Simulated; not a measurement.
# Defect states of N on the P site in GaP

Aim: see whether N on the P site in GaP puts levels into the gap, and how many-body corrections move them.

Main program and level: unnamed code; LDA, HSE06 and G0W0 in a supercell, plane waves, PAW.

## Step 1: The starting structure

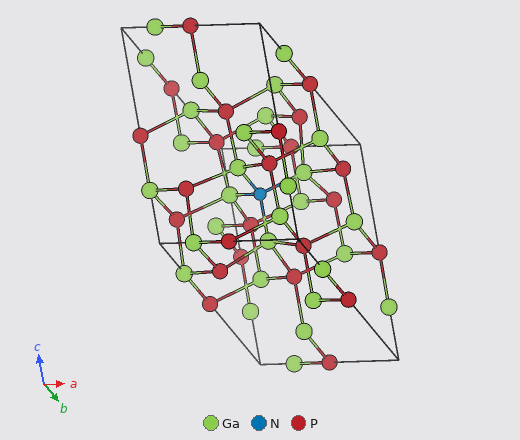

Start, viewed slightly off an axis; gallium green, nitrogen blue, phosphorus red. Some periodic images of atoms are drawn too.

The cell holds 32 atoms: 16 Ga, 1 N and 15 P. Cell: a = 9.441 Å, b = 9.441 Å, c = 9.441 Å, α = 109.5°, β = 109.5°, γ = 109.5°. It derives from GaP. Nearest the centre at fractional (0.000, 0.250, 0.000): N17 at 0.00 Å, Ga16 at 2.06 Å, Ga2 at 2.06 Å, Ga1 at 2.06 Å, Ga5 at 2.06 Å, P20 at 3.78 Å, P28 at 3.78 Å, P18 at 3.78 Å.

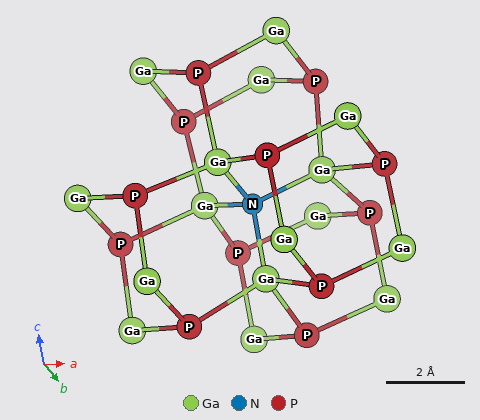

The atoms within 5 Å of the centre.

The structure was relaxed with LDA (ions only). The runs that relaxed it are not among those shown. The default PAW set here is soft_2. Its files were made with PBE.

## Step 2: The perfect supercell: LDA

This step: DFT, LDA, plane waves, PAW.

The input, input.yaml:

```yaml
crystal:
  lattice:
    - [-5.4505, 5.4505, -5.4505]
    - [5.4505, 5.4505, 5.4505]
    - [5.4505, -5.4505, -5.4505]
  atoms:
    - { symbol: Ga, position: [0.0, 0.0, 0.0] }
    - { symbol: Ga, position: [0.25, 0.5, 0.25] }
    - { symbol: Ga, position: [0.5, 0.0, 0.5] }
    - { symbol: Ga, position: [0.75, 0.5, 0.75] }
    - { symbol: Ga, position: [0.75, 0.25, 0.0] }
    - { symbol: Ga, position: [0.0, 0.75, 0.25] }
    - { symbol: Ga, position: [0.25, 0.25, 0.5] }
    - { symbol: Ga, position: [0.5, 0.75, 0.75] }
    - { symbol: Ga, position: [0.5, 0.5, 0.0] }
    - { symbol: Ga, position: [0.75, 0.0, 0.25] }
    - { symbol: Ga, position: [0.0, 0.5, 0.5] }
    - { symbol: Ga, position: [0.25, 0.0, 0.75] }
    - { symbol: Ga, position: [0.25, 0.75, 0.0] }
    - { symbol: Ga, position: [0.5, 0.25, 0.25] }
    - { symbol: Ga, position: [0.75, 0.75, 0.5] }
    - { symbol: Ga, position: [0.0, 0.25, 0.75] }
    - { symbol: P, position: [0.0, 0.25, 0.0] }
    - { symbol: P, position: [0.25, 0.75, 0.25] }
    - { symbol: P, position: [0.5, 0.25, 0.5] }
    - { symbol: P, position: [0.75, 0.75, 0.75] }
    - { symbol: P, position: [0.75, 0.5, 0.0] }
    - { symbol: P, position: [0.0, 0.0, 0.25] }
    - { symbol: P, position: [0.25, 0.5, 0.5] }
    - { symbol: P, position: [0.5, 0.0, 0.75] }
    - { symbol: P, position: [0.5, 0.75, 0.0] }
    - { symbol: P, position: [0.75, 0.25, 0.25] }
    - { symbol: P, position: [0.0, 0.75, 0.5] }
    - { symbol: P, position: [0.25, 0.25, 0.75] }
    - { symbol: P, position: [0.25, 0.0, 0.0] }
    - { symbol: P, position: [0.5, 0.5, 0.25] }
    - { symbol: P, position: [0.75, 0.0, 0.5] }
    - { symbol: P, position: [0.0, 0.5, 0.75] }
kpoints:
  mp_grid: { grid: [2, 2, 2] }
hamiltonian:
  xc: lda
scf:
  occupations: { method: fixed }
  n_extra_bands: 11
output:
  eigenvalues: true
```

Started as:

```sh
$ dft run input.yaml --threads 3 --pin off --max-ram 92160MiB --backend cuda --events-out ev --progress --plain --runs-dir out --devices 1 --max-vram 13GiB
```

Numbers of over 12 decimals in the logs are rounded to 6 here.

The program printed:

```text
scf.n_extra_bands = 11 over 144 filled bands (N_el = 288.0): the run solves 155 bands
GPUs: using 1 of 1 available (devices: 1).
Engine: dft, x86_64-unknown-linux-gnu
Pseudopotentials: kind: paw
Pseudopotential: Ga, paw, valence charge 13, recommended cutoff 420 eV (normal), Ga.paw
Pseudopotential: P, paw, valence charge 5, recommended cutoff 420 eV (normal), P.paw
Functional definition: SPW92
  exchange = slater_x
  correlation = pw_c
[...]
E_core_change = 29.533302  (= ΣΔE_core)
  E_smearing   = -0.000000  (= −TS)
  E_closure    = -0.000000  (closes the sum)
  Σ components = -70940.033059   (vs F -70940.033059, Δ=0.00e0)
--- Band table (eV) ---
  k-point 0: bands = [... 140 lower, 5.6246, 6.8413, 6.8413, 6.8413, 8.3379, 8.3379, 8.3379, 8.4496, ... 7 higher]
  k-point 1: bands = [... 140 lower, 5.4649, 5.4649, 6.5680, 6.5680, 8.8812, 8.8812, 9.4316, 9.4316, ... 7 higher]
  k-point 2: bands = [... 140 lower, 5.7112, 5.7112, 5.7112, 5.7112, 8.3406, 8.3406, 8.3406, 8.3406, ... 7 higher]
[key lines of the parts left out:]
SCF converged after 7 iterations
Free energy (F): -70940.033059 eV
Fermi energy:    6.841279 eV
```

Wall time 4.3 s (1 × NVIDIA H100 80GB HBM3 (shared by 6 runs) with 3 threads of AMD EPYC 7R13 (Zen 3), shared host); peak memory 0.95 GiB; 3.9 s of CPU time.

Numbers from this step:

```yaml
gap: 1.497 eV
valence_top_at: k = Γ
conduction_bottom_at: k = Γ
least_direct_gap: 1.497 eV
```

In a supercell the zone is folded, so edges from different points of the primitive zone can meet at one k.

## Step 3: The perfect supercell: G0W0

Now the one-shot GW correction: screening in the RPA, then the self-energy of the levels asked for.

This step: G0W0 on LDA, plane waves, PAW.

Changes to input.yaml since step 2:

```diff
@@ -44,4 +44,6 @@
   occupations: { method: fixed }
-  n_extra_bands: 11
-output:
-  eigenvalues: true
+gw:
+  n_empty_bands: 1255
+  ecut_chi: 130.0
+  qp_bands: [v5, c5]
+  screening: { model: contour_deformation }
```

The program printed:

```text
GPUs: using 1 of 1 available (devices: 1).
[...]
GPU FFT provider: cuFFT
GPU libraries: cuBLAS 13.8.2, cuFFT 12.4.0, cuSOLVER 12.3.4
Crystal: 32 atoms, lattice volume = 647.693 Å³
Basis set: ecut = 420 eV, 12623 PW (Γ)
Bands: 176, of which v1, the nominal top of the filled ones, is band 144 counted from 1 (143 counted from 0)
Symmetry: 384 space group operations
[...]
k-points: 3 of 8
[...]
0   147      8.3379    -6.9440    -3.7590   -10.9946  0.7867     8.6307     8.6295  root
[...]
2   146      8.3406    -9.4645    -3.8702   -13.9168  0.7769     8.9278     8.9227  root
     2   147      8.3406    -9.4645    -3.8702   -13.9168  0.7769     8.9278     8.9227  root
     2   148      8.3406    -9.4645    -3.8702   -13.9168  0.7769     8.9278     8.9227  root
     2   149      8.8812    -7.6117    -3.8922   -11.9532  0.7796     9.3335     9.3304  root
[key lines of the parts left out:]
SCF converged after 7 iterations
Free energy (F): -70940.033059 eV
Fermi energy:    6.841277 eV
```

The job ended after 52 s (1 × NVIDIA H100 80GB HBM3 (shared by 6 runs) with 3 threads; peak memory 4.4 GiB).

Numbers from this step:

| Quantity | Value |
| --- | --- |
| bands summed | 1399 |
| RPA ε∞ on this mesh (eigenvalues) | 12.50, 12.50, 12.50 |
| plane waves in the screening matrix | 2171 |
| G0W0 gap on the mesh | 2.049 eV |
| k of the valence top | 0, 0, 0 |
| k of the conduction bottom | 0, 0, 0 |
| starting gap on the mesh | 1.497 eV |
| least direct G0W0 gap on the computed points | 2.049 eV |

The gap on the mesh goes from 1.50 eV to 2.05 eV, a correction of +0.55 eV. Between the two edge states, bare exchange in place of the xc potential would open the gap by 5.58 eV, and correlation takes back 5.02 eV.

## Step 4: The perfect supercell: HSE06

The screened hybrid is the usual rung above semilocal functionals: a quarter of exact exchange, cut off beyond a few ångström.

This step: DFT, HSE06, plane waves, PAW.

Changes to input.yaml since step 3:

```diff
@@ -41,9 +41,7 @@
 hamiltonian:
-  xc: lda
+  xc: hse06
 scf:
   occupations: { method: fixed }
-gw:
-  n_empty_bands: 1255
-  ecut_chi: 130.0
-  qp_bands: [v5, c5]
-  screening: { model: contour_deformation }
+  n_extra_bands: 7
+output:
+  eigenvalues: true
```

The program printed:

```text
[...]
GPUs: using 1 of 1 available (devices: 1).
[...]
davidson cushion auto → on  (no smearing: the cushion is to keep the highest requested band from converging to the state above it; pin scf.eigensolver.cushion to override)
[...]
GPU FFT provider: cuFFT
GPU libraries: cuBLAS 13.8.2, cuFFT 12.4.0, cuSOLVER 12.3.4
Crystal: 32 atoms, lattice volume = 647.693 Å³
Basis set: ecut = 420 eV, 12623 PW (Γ)
[...]
Free energy (F): -72649.740707 eV
Frozen-core exchange: fock
[...]
Internal energy: -72649.740707 eV  (E = F + TS)
E sigma→0 (E₀):  -72649.740707 eV
Fermi energy:    6.649344 eV
[...]
--- Band table (eV) ---
  k-point 0: bands = [... 140 lower, 5.3515, 6.6493, 6.6493, 6.6493, 8.9382, 8.9382, 8.9382, 9.2118, ... 3 higher]
  k-point 1: bands = [... 140 lower, 5.2263, 5.2263, 6.3605, 6.3605, 9.5627, 9.5627, 10.2205, 10.2205, ... 3 higher]
  k-point 2: bands = [... 140 lower, 5.4377, 5.4377, 5.4377, 5.4377, 9.1562, 9.1562, 9.1562, 9.1562, ... 3 higher]
```

Wall time 17 s (1 × NVIDIA H100 80GB HBM3 (shared by 6 runs) with 3 threads); peak memory 1.8 GiB; 26 s of CPU time.

Numbers from this step:

* gap: 2.289 eV
* valence top at: k = Γ
* conduction bottom at: k = Γ
* least direct gap: 2.289 eV

The gap stands +0.79 eV against LDA.

## Step 5: Is the closed shell lowest? The triplet at this geometry

This step: DFT, LDA, plane waves, PAW.

The input, input.yaml:

```yaml
crystal:
  lattice:
    - [-5.4505, 5.4505, -5.4505]
    - [5.4505, 5.4505, 5.4505]
    - [5.4505, -5.4505, -5.4505]
  atoms:
    - { symbol: Ga, position: [0.0, 0.0318452277, 0.0] }
    - { symbol: Ga, position: [0.2181547723, 0.4681547723, 0.2181547723] }
    - { symbol: Ga, position: [0.4982284737, -0.0047073425, 0.4982284737] }
    - { symbol: Ga, position: [0.7529358162, 0.5047073425, 0.7529358162] }
    - { symbol: Ga, position: [0.7818452277, 0.25, 0.0] }
    - { symbol: Ga, position: [0.0, 0.7517715263, 0.2470641838] }
    - { symbol: Ga, position: [0.2470641838, 0.25, 0.5017715263] }
    - { symbol: Ga, position: [0.4982284737, 0.7482284737, 0.7452926575] }
    - { symbol: Ga, position: [0.5017715263, 0.4970641838, 0.0] }
    - { symbol: Ga, position: [0.7529358162, 0.0029358162, 0.2547073425] }
    - { symbol: Ga, position: [0.0, 0.4970641838, 0.5017715263] }
    - { symbol: Ga, position: [0.2547073425, 0.0029358162, 0.7529358162] }
    - { symbol: Ga, position: [0.2470641838, 0.7517715263, 0.0] }
    - { symbol: Ga, position: [0.5017715263, 0.25, 0.2470641838] }
    - { symbol: Ga, position: [0.7452926575, 0.7482284737, 0.4982284737] }
    - { symbol: Ga, position: [0.0, 0.25, 0.7818452277] }
    - { symbol: "N", position: [0.0, 0.25, 0.0] }
    - { symbol: P, position: [0.2449815536, 0.740645278, 0.2449815536] }
    - { symbol: P, position: [0.5, 0.25, 0.5] }
    - { symbol: P, position: [0.7543362756, 0.759354722, 0.7543362756] }
    - { symbol: P, position: [0.7550184464, 0.4956637244, 0.0] }
    - { symbol: P, position: [0.0, 0.0050184464, 0.2456637244] }
    - { symbol: P, position: [0.2449815536, 0.4949815536, 0.490645278] }
    - { symbol: P, position: [0.509354722, 0.0043362756, 0.7543362756] }
    - { symbol: P, position: [0.5, 0.75, 0.0] }
    - { symbol: P, position: [0.7550184464, 0.25, 0.2456637244] }
    - { symbol: P, position: [0.0, 0.75, 0.5] }
    - { symbol: P, position: [0.2456637244, 0.25, 0.7550184464] }
    - { symbol: P, position: [0.2456637244, 0.0050184464, 0.0] }
    - { symbol: P, position: [0.490645278, 0.4949815536, 0.2449815536] }
    - { symbol: P, position: [0.7543362756, 0.0043362756, 0.509354722] }
    - { symbol: P, position: [0.0, 0.4956637244, 0.7550184464] }
kpoints:
  mp_grid: { grid: [2, 2, 2] }
hamiltonian:
  xc: lda
scf:
  occupations: { method: fermi_dirac, width: 0.01 }
  n_extra_bands: 14
output:
  eigenvalues: true
magnetization:
  spin_polarized: true
  initial_magnetization: 2.0
  spin_locking: { lock_magnetization: hard }
```

The program printed:

```text
Warning: the band count 159 (scf.n_extra_bands) hosts the net moment |M| = 2.0000 μB (N_el = 288) but caps the reachable moment at 2·n_bands − N_el = 30.0000 μB, below the 177 bands that the automatic rule leaves for it — a moment growing past the seed, or the majority channel's smearing tail, pins there with fewer empty majority states than that count leaves; raise or omit scf.n_extra_bands unless the cap is intended
[...]
k-point 0 ↑: bands = [... 140 lower, 5.5703, 6.5349, 6.5349, 6.5349, 7.3759, 8.0920, 8.0920, 8.3585, ... 11 higher]
  k-point 1 ↑: bands = [... 140 lower, 5.3145, 5.3225, 6.1237, 6.3990, 8.2764, 8.7296, 8.7862, 8.8274, ... 11 higher]
  k-point 2 ↑: bands = [... 140 lower, 5.5433, 5.5433, 5.6492, 5.6492, 7.5088, 8.1666, 8.1666, 8.1666, ... 11 higher]
  k-point 2 ↓: bands = [... 140 lower, 5.6061, 5.6061, 5.7132, 5.7132, 7.5679, 8.2206, 8.2206, 8.2206, ... 11 higher]
[key lines of the parts left out:]
SCF converged after 12 iterations
Magnetization: 2.0000 μB (145.0000 up, 143.0000 down)
Free energy (F): -70585.212601 eV
Fermi energy:    7.356677 (↑ 8.260327, ↓ 6.453028) eV
```

It took 5.3 s on 1 × NVIDIA H100 80GB HBM3 (shared by 6 runs) with 3 threads; peak memory 1 GiB.

## Step 6: The defect cell: LDA

Changes to input.yaml since step 5:

```diff
@@ -43,9 +43,17 @@
 scf:
-  occupations: { method: fermi_dirac, width: 0.01 }
-  n_extra_bands: 14
+  occupations: { method: fixed }
+  n_extra_bands: 11
 output:
   eigenvalues: true
-magnetization:
-  spin_polarized: true
-  initial_magnetization: 2.0
-  spin_locking: { lock_magnetization: hard }
+  band_densities:
+    - { bands: [v5, v5] }
+    - { bands: [v4, v4] }
+    - { bands: [v3, v3] }
+    - { bands: [v2, v2] }
+    - { bands: [v1, v1] }
+    - { bands: [c1, c1] }
+    - { bands: [c2, c2] }
+    - { bands: [c3, c3] }
+    - { bands: [c4, c4] }
+    - { bands: [c5, c5] }
+  volumetric_format: npy
```

The program printed:

```text
[...]
GPUs: using 1 of 1 available (devices: 1).
[...]
GPU FFT provider: cuFFT
GPU libraries: cuBLAS 13.8.2, cuFFT 12.4.0, cuSOLVER 12.3.4
Crystal: 32 atoms, lattice volume = 647.693 Å³
Basis set: ecut = 420 eV, 12623 PW (Γ)
Bands: 155, of which v1, the nominal top of the filled ones, is band 144 counted from 1 (143 counted from 0)
Symmetry: 24 space group operations
[...]
k-points: 3 of 8
[...]
GPU buffer pool allocated for 262144 grid points (all kernels)
[...]
SCF iter   1: F=—  HF=-70586.766678 eV  |F-HF|=—  |Δ(HF+E_count)|=         —  Δρ=7.24e-3  dr2=3.25e-1  ethr=1.77e-3  ⟨swp⟩=6.0  Hψ=1573  notcnv=0  defer=19
[...]
SCF iter   8: F=-70586.674018 eV  HF=-70586.674018 eV  |F-HF|=2.11e-8  |Δ(HF+E_count)|=   5.30e-7  Δρ=3.29e-6  dr2=8.89e-8  ethr=3.47e-11  ⟨swp⟩=12.3  Hψ=2350  notcnv=0
SCF 1 converged in 8 iterations: F = -70586.674018 eV  dr2 = 8.89e-8
[...]
SCF converged after 8 iterations
Free energy (F): -70586.674018 eV
[...]
Internal energy: -70586.674018 eV  (E = F + TS)
E sigma→0 (E₀):  -70586.674018 eV
Fermi energy:    6.611660 eV
[...]
--- Band table (eV) ---
  k-point 0: bands = [... 140 lower, 5.6389, 6.6117, 6.6117, 6.6117, 7.3871, 8.1188, 8.1188, 8.3973, ... 7 higher]
  k-point 1: bands = [... 140 lower, 5.3801, 5.3949, 6.1775, 6.4832, 8.2822, 8.7505, 8.8344, 8.8587, ... 7 higher]
  k-point 2: bands = [... 140 lower, 5.6047, 5.6047, 5.7190, 5.7190, 7.5321, 8.2044, 8.2044, 8.2044, ... 7 higher]
--- Band densities, each state counted as filled ---
  window                                       electrons  max residual (eV)  cut levels
  bands: [v5, v5]                               2.000000             1.5e-5           2
  bands: [v4, v4]                               2.000000             8.7e-6           2
  bands: [v3, v3]                               2.000000             2.0e-5           2
  bands: [v2, v2]                               2.000000             2.1e-5           2
  bands: [v1, v1]                               2.000000             2.0e-5           2
  bands: [c1, c1]                               2.000000             5.6e-7           0
  bands: [c2, c2]                               2.000000             1.5e-6           2
  bands: [c3, c3]                               2.000000             1.5e-6           2
  bands: [c4, c4]                               2.000000             1.5e-6           2
  bands: [c5, c5]                               2.000000             5.1e-7           1
```

Run time: 7.1 s. Hardware: 1 × NVIDIA H100 80GB HBM3 (shared by 6 runs) with 3 threads; peak memory 1.2 GiB.

Reading the cycles: dr2 is the Hartree energy of the density residual (eV), the measure of convergence; HF is the Harris–Foulkes estimate of the energy, which meets the free energy F at convergence.

This step gave:

```yaml
highest_filled_to_lowest_empty_level: 0.7754 eV
highest_filled_level_at: k = Γ
lowest_empty_level_at: k = Γ
least_direct_gap: 0.7754 eV
```

Levels on the run's own zero; densities are means over the k mesh. Frontier bands, by row:

```tsv
band	lowest (eV)	highest (eV)	share of its density within 3 A of the centre	share of the cell's volume	participation ratio
v5	5.343	5.639	0.0476	0.1746	0.4136
v4	5.38	5.639	0.096	0.1746	0.4287
v3	5.395	6.612	0.0655	0.1746	0.4266
v2	5.719	6.612	0.1632	0.1746	0.3245
v1	5.719	6.612	0.0647	0.1746	0.3539
c1	7.387	8.282	0.3804	0.1746	0.2634
c2	8.119	8.751	0.286	0.1746	0.5202
c3	8.119	8.834	0.1159	0.1746	0.8247
c4	8.204	8.859	0.2388	0.1746	0.5095
c5	8.397	9.066	0.1761	0.1746	0.5516
```

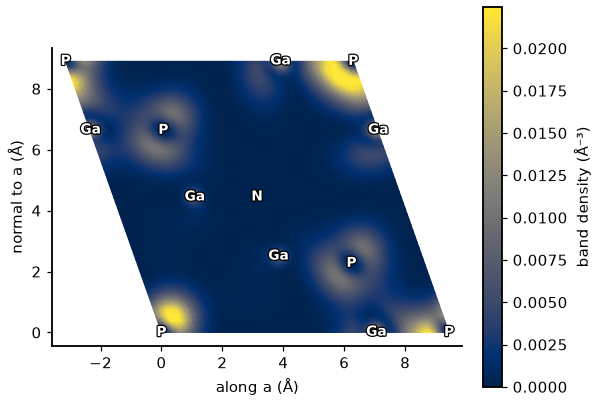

Band density in the ac plane at fractional y = 0.250, through the centre, with atoms of Ga and N and P within 0.45 Å of it.

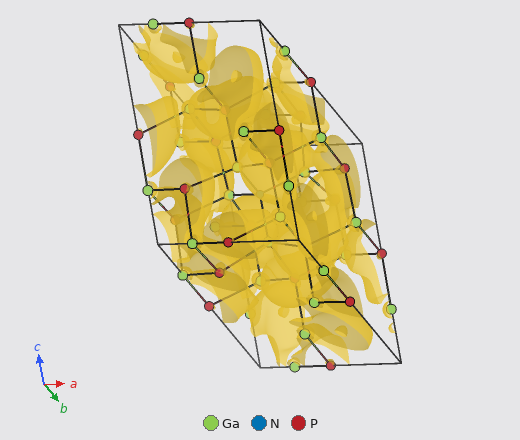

Surface of band density = 0.0037 Å⁻³, which holds about 70 % of the integral of its size.

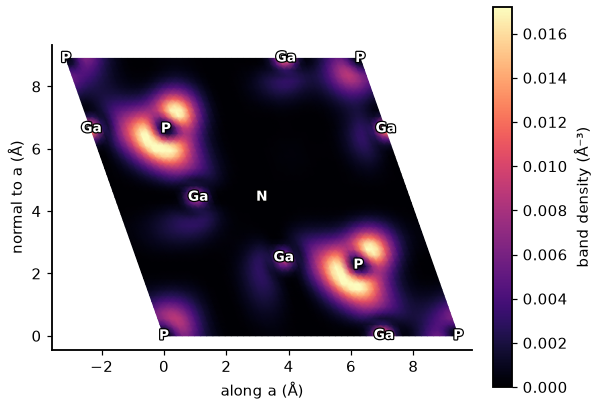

Band density in the ac plane at fractional y = 0.250, through the centre, with atoms of Ga and N and P within 0.45 Å of it.

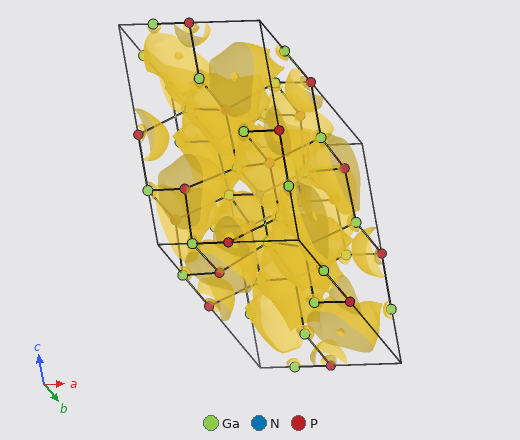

Surface of band density = 0.0035 Å⁻³, which holds about 70 % of the integral of its size.

The triplet lies +1.46 eV from this closed shell.

(Continued in part 2 of 2.)

[Paths, hosts, dates, memory and timing lines, banners, echoed tables and standing remarks are left out of the program output.]

[Logs are printed without paths, hosts, clocks, repeated set-up lines and the standing remarks that a program may print on its own settings, such as how far it seeks lower states.]

[Runs of the session that timed out or met a known fault of the program may be left out.]

[Cells called generated may have been cut or substituted from an entry of the Crystallography Open Database or the Materials Project.]

[Hosts, paths, dates, database ids (printed as entryN), source tags and the programs' standing remarks are cut or masked in the printed files.]
